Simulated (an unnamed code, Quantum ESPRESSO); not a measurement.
# Monolayer H-MoSe2: surface electronic structure, part 5 of 7

Wanted: the bands by layer, the work function or ionisation potential, and valence spectra of monolayer H-MoSe2.

From the literature, measured:
- Band energy, valence band maximum at K minus that at Gamma: 0.44 eV (micro-ARPES; exfoliated monolayer, graphene cap, graphite support; 110 K; Monolayer on graphite with graphene cap; analyzer energy resolution about 50 meV). “Determination of band offsets, hybridization, and exciton binding in 2D semiconductor heterostructures”, 2017, pmc:5298850.
- Spin–orbit splitting, valence band splitting at K: 180 meV (ARPES (earlier work); monolayer MoSe2; rounded literature value quoted for comparison). Quoted in “Electronic Structure, Surface Doping, and Optical Response in Epitaxial WSe2 Thin Films”, 2016, arxiv:1603.06308.
- Band energy, conduction band Q point against Fermi level: 0.86 eV (scanning tunneling spectroscopy; MBE-grown single layer on graphite; 77 K; sample bias relative to Fermi level; depends on doping and substrate alignment; compare only differences between critical points). “Probing critical point energies of transition metal dichalcogenides: surprising indirect gap of single layer SL-WSe2”, 2014, arxiv:1412.8487.

The unnamed code and Quantum ESPRESSO 7.5; DFT, PBEsol, plane-wave PAW, default files, scalar-relativistic (the session's first sound run).

So far, gap on the k-mesh (eV): step 2 (relaxing the atoms, PBEsol) 1.59; step 4 (with spin–orbit coupling, PBEsol spin-orbit) 1.50; step 5 (Quantum ESPRESSO: self-consistent run) 1.59.

## Step 7: Projected DOS and spectra

Level of this step: DFT, PBEsol, plane waves, ultrasoft GBRV pseudopotentials, scalar-relativistic (Quantum ESPRESSO).

projwfc.x splits the states by atom and shell, which the spectra need, since each shell has its own cross section.

Contents of projwfc.in:

```
&projwfc
  prefix = 'pes'
  outdir = './tmp'
  filpdos = 'pes'
  ngauss = 0
  degauss = 0.00882
  DeltaE = 0.05
  Emin = -28.98
  Emax = 13.02
/
```

On the command line:

```
> OMP_NUM_THREADS=1 mpirun -n 4 projwfc.x -in projwfc.in > projwfc.out
```

The log of the run:

```text
[banner, memory and clock lines left out]
Program PROJWFC v.7.5 starts

          URL

     ./tmp/pes.save/

     IMPORTANT: XC functional enforced from input :
     Exchange-correlation= PBESOL
                           (   1   4  10   8   0   0   0)
     Any further DFT definition will be discarded
     Please, verify this is what you really want

     negative rho (up, down):  2.372E-03 0.000E+00

     Gaussian broadening (read from input): ngauss,degauss=   0    0.008820

     Calling projwave ....
     one sub-group per band group will be used

     linear algebra parallelized on   4 procs

  Problem Sizes
  natomwfc =           21
  nx       =           11
  nbnd     =           21
  nkstot   =           19
  npwx     =         1201
  nkb      =           54

     Atomic states used for projection
     (read from pseudopotential files):

     state #   1: atom   1 (Se ), wfc  1 (l=0 m= 1)
     state #   2: atom   1 (Se ), wfc  2 (l=1 m= 1)
     state #   3: atom   1 (Se ), wfc  2 (l=1 m= 2)
     state #   4: atom   1 (Se ), wfc  2 (l=1 m= 3)
     state #   5: atom   2 (Mo ), wfc  1 (l=0 m= 1)
     state #   6: atom   2 (Mo ), wfc  2 (l=1 m= 1)
     state #   7: atom   2 (Mo ), wfc  2 (l=1 m= 2)
     state #   8: atom   2 (Mo ), wfc  2 (l=1 m= 3)
     state #   9: atom   2 (Mo ), wfc  3 (l=2 m= 1)
     state #  10: atom   2 (Mo ), wfc  3 (l=2 m= 2)
     state #  11: atom   2 (Mo ), wfc  3 (l=2 m= 3)
     state #  12: atom   2 (Mo ), wfc  3 (l=2 m= 4)
     state #  13: atom   2 (Mo ), wfc  3 (l=2 m= 5)
     state #  14: atom   2 (Mo ), wfc  4 (l=0 m= 1)
     state #  15: atom   2 (Mo ), wfc  5 (l=1 m= 1)
     state #  16: atom   2 (Mo ), wfc  5 (l=1 m= 2)
     state #  17: atom   2 (Mo ), wfc  5 (l=1 m= 3)
     state #  18: atom   3 (Se ), wfc  1 (l=0 m= 1)
     state #  19: atom   3 (Se ), wfc  2 (l=1 m= 1)
     state #  20: atom   3 (Se ), wfc  2 (l=1 m= 2)
     state #  21: atom   3 (Se ), wfc  2 (l=1 m= 3)

 k =   0.0000000000  0.0000000000  0.0000000000
==== e(   1) =   -60.35393 eV ====
     psi = 0.964*[#   5]+0.011*[#  14]+0.010*[#   2]+0.010*[#  19]+0.001*[#   1]
          +0.001*[#  18]+0.001*[#   9]
    |psi|^2 = 1.000
==== e(   2) =   -34.58033 eV ====
     psi = 0.976*[#   6]+0.009*[#  15]+0.004*[#   2]+0.004*[#  19]+0.003*[#   1]
          +0.003*[#  18]
    |psi|^2 = 1.000
==== e(   3) =   -34.32724 eV ====
     psi = 0.489*[#   7]+0.489*[#   8]+0.010*[#  16]+0.010*[#  17]
    |psi|^2 = 1.000
==== e(   4) =   -34.32724 eV ====
     psi = 0.489*[#   7]+0.489*[#   8]+0.010*[#  16]+0.010*[#  17]
    |psi|^2 = 1.000
==== e(   5) =   -14.15112 eV ====
     psi = 0.377*[#  14]+0.300*[#   1]+0.300*[#  18]+0.013*[#   5]+0.004*[#   9]
          +0.003*[#   2]+0.003*[#  19]
    |psi|^2 = 1.000
==== e(   6) =   -13.10684 eV ====
     psi = 0.427*[#  15]+0.278*[#   1]+0.278*[#  18]+0.016*[#   6]
    |psi|^2 = 0.999
==== e(   7) =    -5.32627 eV ====
     psi = 0.287*[#   2]+0.287*[#  19]+0.254*[#   9]+0.069*[#  14]+0.035*[#   1]
          +0.035*[#  18]+0.021*[#   5]
    |psi|^2 = 0.987
==== e(   8) =    -1.77408 eV ====
     psi = 0.363*[#  12]+0.363*[#  13]+0.066*[#   3]+0.066*[#   4]+0.066*[#  20]
          +0.066*[#  21]
    |psi|^2 = 0.992
==== e(   9) =    -1.77408 eV ====
     psi = 0.363*[#  12]+0.363*[#  13]+0.066*[#   3]+0.066*[#   4]+0.066*[#  20]
          +0.066*[#  21]
    |psi|^2 = 0.992
==== e(  10) =    -1.72498 eV ====
     psi = 0.490*[#   2]+0.490*[#  19]+0.008*[#   6]+0.006*[#  15]
    |psi|^2 = 0.995
==== e(  11) =    -0.72743 eV ====
     psi = 0.331*[#  10]+0.331*[#  11]+0.082*[#   3]+0.082*[#   4]+0.082*[#  20]
          +0.082*[#  21]
    |psi|^2 = 0.990
==== e(  12) =    -0.72743 eV ====
     psi = 0.331*[#  10]+0.331*[#  11]+0.082*[#   3]+0.082*[#   4]+0.082*[#  20]
          +0.082*[#  21]
    |psi|^2 = 0.990
==== e(  13) =    -0.12896 eV ====
     psi = 0.679*[#   9]+0.143*[#   2]+0.144*[#  19]+0.005*[#   1]+0.005*[#  18]
          +0.002*[#   5]+0.001*[#  14]
    |psi|^2 = 0.979
==== e(  14) =     3.41431 eV ====
     psi = 0.164*[#   3]+0.164*[#   4]+0.164*[#  20]+0.164*[#  21]+0.159*[#  10]
          +0.159*[#  11]
    |psi|^2 = 0.975
==== e(  15) =     3.41431 eV ====
     psi = 0.164*[#   3]+0.164*[#   4]+0.164*[#  20]+0.164*[#  21]+0.159*[#  10]
          +0.159*[#  11]
    |psi|^2 = 0.975
==== e(  16) =     3.66527 eV ====
     psi = 0.178*[#  20]+0.178*[#  21]+0.178*[#   3]+0.178*[#   4]+0.130*[#  12]
          +0.130*[#  13]+0.010*[#  16]+0.010*[#  17]
    |psi|^2 = 0.993
[...]
psi = 0.178*[#  20]+0.178*[#  21]+0.178*[#   3]+0.178*[#   4]+0.130*[#  12]
          +0.130*[#  13]+0.010*[#  16]+0.010*[#  17]
[...]
psi = 0.049*[#  14]+0.016*[#   1]+0.016*[#  18]+0.013*[#   9]+0.005*[#   2]
          +0.005*[#  19]
[...]
psi = 0.059*[#  15]+0.021*[#   1]+0.021*[#  18]
[...]
psi = 0.183*[#  14]+0.055*[#   1]+0.055*[#  18]+0.022*[#   9]+0.020*[#   2]
          +0.020*[#  19]
[...]
psi = 0.246*[#  14]+0.066*[#   1]+0.066*[#  18]+0.020*[#   2]+0.020*[#  19]

[...]
k =   0.0000000000  0.0962250449  0.0000000000
[...]
+0.004*[#  14]
[...]
+0.003*[#  18]
[...]
psi = 0.489*[#   7]+0.489*[#   8]+0.010*[#  16]+0.010*[#  17]
[...]
+0.015*[#   5]+0.005*[#   9]+0.003*[#   2]+0.003*[#  19]+0.002*[#   3]
          +0.002*[#   4]+0.002*[#  20]+0.002*[#  21]
[...]
+0.003*[#  11]
[...]
+0.034*[#  18]+0.019*[#   5]+0.002*[#  16]+0.002*[#  17]+0.002*[#  12]
          +0.002*[#  13]
[...]
+0.071*[#   4]+0.016*[#  14]+0.007*[#   1]+0.007*[#  18]+0.003*[#  16]
          +0.003*[#  17]
[...]
+0.017*[#   4]+0.017*[#  20]+0.017*[#  21]+0.010*[#  15]+0.004*[#   6]

[...]
+0.070*[#  21]+0.004*[#  16]+0.004*[#  17]
[...]
+0.087*[#  21]
[...]
+0.084*[#   4]+0.084*[#  20]+0.084*[#  21]+0.004*[#   6]+0.002*[#  15]

[...]
+0.006*[#   1]+0.006*[#  18]+0.005*[#  16]+0.005*[#  17]+0.002*[#   3]
          +0.002*[#   4]+0.002*[#  20]+0.002*[#  21]
[...]
+0.131*[#  21]+0.023*[#   1]+0.023*[#  18]+0.016*[#  15]+0.003*[#   2]
          +0.003*[#  19]
[...]
+0.146*[#  13]+0.023*[#  14]+0.015*[#  18]+0.015*[#   1]+0.010*[#   2]
          +0.010*[#  19]+0.006*[#   9]+0.002*[#  16]+0.002*[#  17]
[...]
+0.002*[#   3]+0.002*[#   4]+0.002*[#  20]+0.002*[#  21]
[...]
+0.001*[#   1]+0.001*[#  18]
[...]
+0.001*[#   4]+0.001*[#  20]+0.001*[#  21]
[...]
+0.002*[#   2]+0.002*[#  19]
[...]
+0.003*[#   7]+0.003*[#   8]
[...]
+0.002*[#   7]+0.002*[#   8]
[...]
+0.005*[#  10]+0.005*[#  11]
[...]
+0.108*[#  21]+0.023*[#  16]+0.023*[#  17]
[...]
+0.012*[#  17]+0.009*[#   1]+0.009*[#  18]+0.007*[#  14]
[...]
+0.010*[#  18]+0.004*[#  14]+0.003*[#  16]+0.003*[#  17]
[...]
+0.126*[#  21]+0.007*[#  16]+0.007*[#  17]
[...]
+0.002*[#  20]+0.002*[#  21]
[...]
+0.008*[#  13]+0.007*[#  20]+0.007*[#  21]+0.004*[#   5]
[...]
k =   0.0000000000  0.3849001795  0.0000000000
[...]
+0.003*[#  16]+0.003*[#  17]+0.001*[#   1]+0.001*[#  18]
[...]
+0.002*[#   1]+0.002*[#  18]+0.001*[#   2]+0.001*[#  19]
[...]
+0.001*[#   4]+0.001*[#  20]+0.001*[#  21]
[...]
+0.150*[#  21]+0.032*[#  16]+0.032*[#  17]
[...]
+0.005*[#   1]+0.005*[#  18]+0.004*[#  16]+0.004*[#  17]
[...]
+0.082*[#  21]+0.004*[#  16]+0.004*[#  17]
[...]
+0.002*[#   4]+0.002*[#  20]+0.002*[#  21]
[...]
k =   0.0000000000  0.4811252244  0.0000000000
[...]
+0.005*[#  17]+0.002*[#   1]+0.002*[#  18]+0.001*[#  14]
[...]
+0.002*[#  15]+0.001*[#   1]+0.001*[#  18]
[...]
k =   0.0000000000 -0.5773502692  0.0000000000
[...]
k =   0.0833333333  0.1443375673  0.0000000000
[...]
psi = 0.489*[#   7]+0.489*[#   8]+0.009*[#  16]+0.009*[#  17]
[...]
k =   0.0833333333  0.2405626122  0.0000000000
[...]
psi = 0.490*[#   7]+0.490*[#   8]+0.008*[#  16]+0.008*[#  17]
[...]
k =   0.0833333333  0.3367876570  0.0000000000
[...]
k =   0.0833333333  0.4330127019  0.0000000000
[...]
k =   0.0833333333  0.5292377468  0.0000000000
[...]
k =   0.1666666667  0.2886751346  0.0000000000
[...]
k =   0.1666666667  0.3849001795  0.0000000000
[...]
k =   0.1666666667  0.4811252243  0.0000000000
[...]
k =   0.1666666667  0.5773502692  0.0000000000
[...]
+0.002*[#   4]+0.002*[#  20]+0.002*[#  21]
[...]
+0.013*[#  21]+0.011*[#  12]+0.011*[#  13]+0.004*[#   5]
[...]
k =   0.2500000000  0.4330127019  0.0000000000
[...]
+0.003*[#   4]+0.003*[#  20]+0.003*[#  21]
[...]
+0.002*[#  17]+0.002*[#   1]+0.002*[#  18]+0.002*[#  14]
[...]
+0.004*[#  17]+0.003*[#  14]+0.001*[#   1]+0.001*[#  18]
[...]
+0.005*[#  16]+0.005*[#  17]+0.002*[#   1]+0.002*[#  18]
[...]
+0.009*[#  12]+0.009*[#  13]+0.008*[#   9]+0.003*[#   5]
[...]
+0.002*[#   2]+0.002*[#  12]+0.002*[#  13]+0.002*[#  19]
[...]
k =   0.2500000000  0.5292377468  0.0000000000
[...]
+0.004*[#  21]+0.002*[#  16]+0.002*[#  17]
[...]
+0.001*[#  17]+0.001*[#  19]
[...]
+0.001*[#   1]+0.001*[#  18]
[...]
+0.003*[#   1]+0.003*[#  18]
[...]
+0.016*[#  15]+0.002*[#   6]
[...]
+0.005*[#   2]+0.005*[#  19]
[...]
+0.002*[#  16]+0.002*[#  17]
[...]
+0.003*[#   3]+0.003*[#   4]+0.003*[#  20]+0.003*[#  21]
[...]
+0.007*[#   2]+0.007*[#  19]+0.002*[#   9]+0.002*[#   1]+0.002*[#  18]

[...]
+0.017*[#  20]+0.017*[#  21]+0.015*[#  12]+0.015*[#  13]+0.010*[#   5]
          +0.006*[#   2]+0.006*[#  19]+0.003*[#   1]+0.003*[#  18]+0.001*[#   9]

[...]
psi = 0.007*[#  10]+0.007*[#  11]+0.002*[#   2]+0.002*[#  19]
[...]
+0.010*[#   2]+0.010*[#  19]+0.005*[#  12]+0.005*[#  13]+0.003*[#   3]
          +0.003*[#   4]+0.003*[#  20]+0.003*[#  21]+0.002*[#   9]
[...]
k =   0.3333333333  0.5773502692  0.0000000000
[...]
+0.004*[#  21]
[...]
+0.003*[#  18]+0.002*[#  12]+0.002*[#  13]
[...]
+0.003*[#  21]+0.001*[#  12]+0.001*[#  13]
[...]
+0.004*[#  21]
[...]
+0.029*[#  13]+0.005*[#   7]+0.005*[#   8]+0.004*[#   2]+0.004*[#  19]

[...]
psi = 0.426*[#   1]+0.422*[#  18]+0.075*[#  10]+0.075*[#  11]
[...]
+0.144*[#  21]
[...]
+0.127*[#  14]+0.005*[#   5]
[...]
+0.093*[#  17]+0.054*[#  12]+0.054*[#  13]+0.005*[#   7]+0.005*[#   8]

[...]
+0.049*[#  18]+0.019*[#  16]+0.019*[#  17]+0.005*[#   7]+0.005*[#   8]

[...]
+0.008*[#   6]
[...]
+0.037*[#  18]
[...]
+0.049*[#  21]+0.015*[#  16]+0.015*[#  17]
[...]
==== e(  14) =     2.01907 eV ====
     psi = 0.804*[#   9]+0.058*[#  14]+0.031*[#   3]+0.031*[#   4]+0.031*[#  20]
          +0.031*[#  21]
    |psi|^2 = 0.987
==== e(  15) =     2.84846 eV ====
     psi = 0.263*[#  10]+0.263*[#  11]+0.100*[#   3]+0.100*[#   4]+0.100*[#  20]
          +0.100*[#  21]
    |psi|^2 = 0.926
==== e(  16) =     3.61666 eV ====
     psi = 0.322*[#  12]+0.322*[#  13]+0.158*[#   2]+0.158*[#  19]+0.006*[#   1]
          +0.006*[#  18]+0.006*[#  16]+0.006*[#  17]
    |psi|^2 = 0.984
==== e(  17) =     5.04369 eV ====
     psi = 0.266*[#  10]+0.266*[#  11]+0.191*[#   2]+0.191*[#  19]+0.038*[#   1]
          +0.038*[#  18]
    |psi|^2 = 0.991
==== e(  18) =     7.06455 eV ====
     psi = 0.199*[#  16]+0.199*[#  17]+0.042*[#  12]+0.042*[#  13]+0.015*[#   3]
          +0.015*[#   4]+0.015*[#  20]+0.015*[#  21]
    |psi|^2 = 0.545
==== e(  19) =     7.15962 eV ====
     psi = 0.427*[#  14]+0.028*[#   3]+0.028*[#   4]+0.028*[#  20]+0.028*[#  21]
          +0.017*[#   5]+0.006*[#   9]
    |psi|^2 = 0.562
==== e(  20) =     9.31685 eV ====
     psi = 0.022*[#  15]+0.001*[#   3]+0.001*[#   4]+0.001*[#  20]+0.001*[#  21]

    |psi|^2 = 0.027
==== e(  21) =    10.24926 eV ====
     psi = 0.219*[#  16]+0.219*[#  17]+0.025*[#   1]+0.025*[#  18]+0.016*[#   2]
          +0.016*[#  19]+0.012*[#  12]+0.012*[#  13]+0.001*[#   7]+0.001*[#   8]

    |psi|^2 = 0.547

Lowdin Charges:

     Atom #   1: total charge =   5.5890, s =  1.5897,
     Atom #   1: total charge =   5.5890, p =  3.9994, pz=  1.4661, px=  1.2666, py=  1.2666,
     Atom #   1: total charge =   5.5890, d =  0.0000, dz2=  0.0000, dxz=  0.0000, dyz=  0.0000, dx2-y2=  0.0000, dxy=  0.0000,
     Atom #   2: total charge =  14.7088, s =  2.3631,
     Atom #   2: total charge =  14.7088, p =  7.2373, pz=  2.4300, px=  2.4036, py=  2.4036,
     Atom #   2: total charge =  14.7088, d =  5.1084, dz2=  1.0942, dxz=  0.9734, dyz=  0.9734, dx2-y2=  1.0337, dxy=  1.0337,
     Atom #   3: total charge =   5.5890, s =  1.5896,
     Atom #   3: total charge =   5.5890, p =  3.9994, pz=  1.4662, px=  1.2666, py=  1.2666,
     Atom #   3: total charge =   5.5890, d =  0.0000, dz2=  0.0000, dxz=  0.0000, dyz=  0.0000, dx2-y2=  0.0000, dxy=  0.0000,
     Spilling Parameter:   0.0044
```

Numbers from this step:

| Item | Value |
| --- | --- |
| gap from the DOS mesh | 1.588 eV |
| share of occupied states in no projected shell | 0.006 of the occupied states in the window |

This run's widths, added to any smearing of the DOS itself: Gaussian 0.1 eV, Lorentzian 0.1 eV. Table of intensity by binding energy, zero at the valence-band maximum; values in % of the maximum within 13 eV:

```
binding energy (eV)  21.2 eV  150 eV  1486.7 eV  8047.8 eV
                 -1    0.825   0.338      0.520      0.123
                  0     13.7    5.22       8.35       1.35
                  1     69.9    27.8       43.0       10.2
                  2     79.3    33.5       50.4       14.0
                  3     74.3    29.8       46.0       11.2
                  4     61.6    29.6       42.8       15.1
                  5     89.9    37.0       56.3       15.6
                  6     8.51    3.60       5.44       1.73
                  7    0.638   0.316      0.454      0.166
                  8    0.312   0.200      0.268      0.126
                  9    0.193   0.193      0.235      0.147
                 10    0.134   0.271      0.300      0.240
                 11   0.0990   0.630      0.652      0.610
                 12        -    13.0       13.0       13.0
                 13        -    42.0       42.0       42.7
                 14        -    10.2       10.3       10.8
                 15        -   0.511      0.520      0.519
                 16        -   0.184      0.192      0.180
```

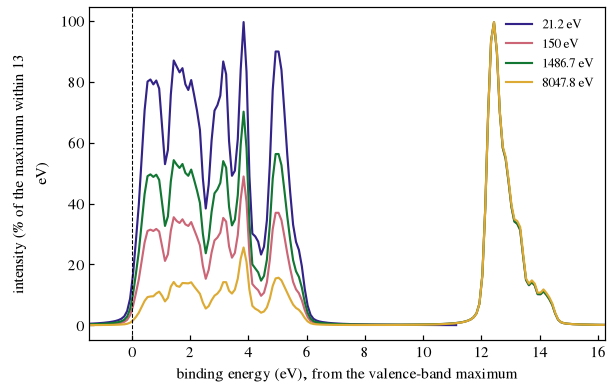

Intensity, plotted against binding energy.

(Part 5 of 7 ends here.)

[Logs are printed without paths, hosts, clocks, repeated set-up lines and the standing remarks that a program may print on its own settings, such as how far it seeks lower states.]

[Hosts, paths, dates, database ids (printed as entryN), source tags and the programs' standing remarks are cut or masked in the printed files.]

[Maps of the electrostatic potential energy from the unnamed code leave out the sawtooth potential of an applied field or a dipole correction, so their vacuum need not be flat; work functions include it.]
